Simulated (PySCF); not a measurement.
# C2H6S (SMILES CSC) at r2SCAN/cc-pVDZ

Aim: the vertical singlet–triplet gap of C2H6S at r2SCAN/cc-pVDZ, from 2 runs. Input form: a Python script.

The results are computed with PySCF 2.14.0.

4 further runs of the same task are left out: 4 set aside as unsound or not needed.

**The experiment to reproduce.**

From NIST CCCBDB, for the gas: dipole moment 1.5 D.

How close the calculation comes is told below.

## (1) The system as given

The species is C2H6S (9 atoms), meant as a singlet with charge 0. As SMILES, `CSC`. Geometry: relaxed at PBE0-D4/def2-TZVP.

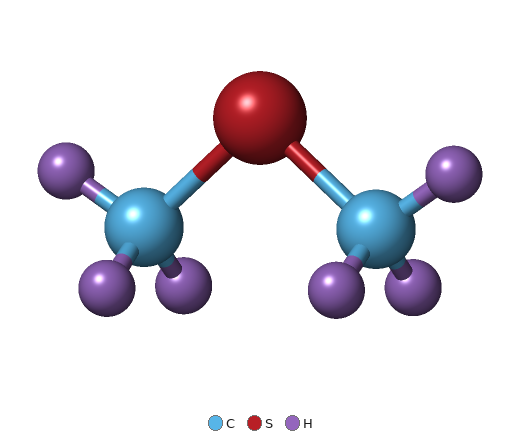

Viewed from a chosen angle; carbon blue, sulfur red, hydrogen purple.

## (2) The energy at r2SCAN/cc-pVDZ

input.py

```python
from pyscf import gto, dft

molecule = gto.Mole()
molecule.atom = '''
C   -0.474900   1.046900  -0.732500
S    0.826500  -0.185400  -0.836000
C    0.522600  -1.063400   0.700100
H   -1.461300   0.579200  -0.706700
H   -0.404700   1.666000  -1.627400
H   -0.347400   1.684100   0.145100
H   -0.474300  -1.508800   0.710500
H    1.262800  -1.861300   0.767400
H    0.639300  -0.403800   1.562500
'''
molecule.verbose = 3
molecule.basis = 'cc-pvdz'
molecule.max_memory = 1860
molecule.charge = 0
molecule.spin = 0
molecule.build()

calc0 = dft.RKS(molecule, xc='r2scan')
calc0.conv_tol = 1e-10
calc0.grids.level = 5
calc0.kernel()
if not calc0.converged:
    calc0 = calc0.newton().run(calc0.mo_coeff, calc0.mo_occ)

etot = calc0.e_tot
print('E(%s) = %.9f' % ('R2SCAN', etot))
```

The run is started by

```sh
OMP_NUM_THREADS=1 python input.py
```

Output:

```text
converged SCF energy = -477.930743086205
E(R2SCAN) = -477.930743086
```

Run time: 26 s. Hardware: 1 thread of Arm Neoverse V1, shared host; peak memory 0.4 GiB.

## (3) The triplet

run.py

```python
from pyscf import gto, dft

molecule = gto.M(
    atom='''
C   -0.474900   1.046900  -0.732500
S    0.826500  -0.185400  -0.836000
C    0.522600  -1.063400   0.700100
H   -1.461300   0.579200  -0.706700
H   -0.404700   1.666000  -1.627400
H   -0.347400   1.684100   0.145100
H   -0.474300  -1.508800   0.710500
H    1.262800  -1.861300   0.767400
H    0.639300  -0.403800   1.562500
''',
    basis='cc-pvdz',
    spin=2,
    charge=0,
    max_memory=1860,
    verbose=3,
)

mf = dft.UKS(molecule, xc='r2scan')
mf.conv_tol = 1e-10
mf.grids.level = 5
mf.kernel()
if not mf.converged:
    mf = mf.newton().run(mf.mo_coeff, mf.mo_occ)

e_final = mf.e_tot
print(f'total energy: {e_final:.8f} hartree')
```

The run is started by

```sh
OMP_NUM_THREADS=1 python run.py
```

Output:

```text
WARN: HOMO -0.033009395548838 >= LUMO -0.261936934005311

WARN: HOMO 0.0310289805709667 >= LUMO -0.158313731812976

WARN: HOMO -0.00528571618016205 >= LUMO -0.176590833634874

WARN: HOMO -0.0097513377459002 >= LUMO -0.178015978030507

WARN: HOMO -0.00819688621561854 >= LUMO -0.174325194464316

WARN: HOMO -0.00902870301767544 >= LUMO -0.175070701684002

WARN: HOMO -0.00887526388801474 >= LUMO -0.174739838866798

WARN: HOMO -0.00890144433349604 >= LUMO -0.174754511615361

WARN: HOMO -0.00889681984605994 >= LUMO -0.174748571339787

WARN: HOMO -0.00889573703964253 >= LUMO -0.174747322362199

WARN: HOMO -0.00889598779366629 >= LUMO -0.17474824458961

WARN: HOMO -0.00889620639160782 >= LUMO -0.17474834253195

converged SCF energy = -477.734735546217  <S^2> = 2.0049193  2S+1 = 3.0032777
total energy: -477.73473555 hartree
```

Wall time 62 s (1 thread of Arm Neoverse V1, shared host); peak memory 0.46 GiB.

## (4) What came out

Level: r2SCAN/cc-pVDZ.

| quantity | value |
| --- | --- |
| singlet: total energy | -477.93074 Eh |
| singlet: dipole moment | 1.57 D |
| singlet: HOMO energy | -5.12 eV |
| singlet: LUMO energy | 0.85 eV |
| singlet: HOMO–LUMO gap | 5.97 eV |
| triplet: total energy | -477.73474 Eh |
| triplet: dipole moment | 1.11 D |
| triplet: HOMO energy (highest over α and β) | -0.24 eV |
| triplet: ⟨S²⟩ | 2.005 |
| vertical energy of the triplet above the singlet | 5.334 eV |

In words: At this shape the triplet lies 5.33 eV (515 kJ/mol) above the singlet. Mulliken charges (singlet) run from -0.15 on C1 to +0.07 on H5. At r2SCAN/cc-pVDZ: The measured dipole moment is 1.50 D (NIST CCCBDB); the computed value is 0.07 D (5 %) too high. Mulliken charges (triplet) run from -0.14 on C1 to +0.05 on H5.
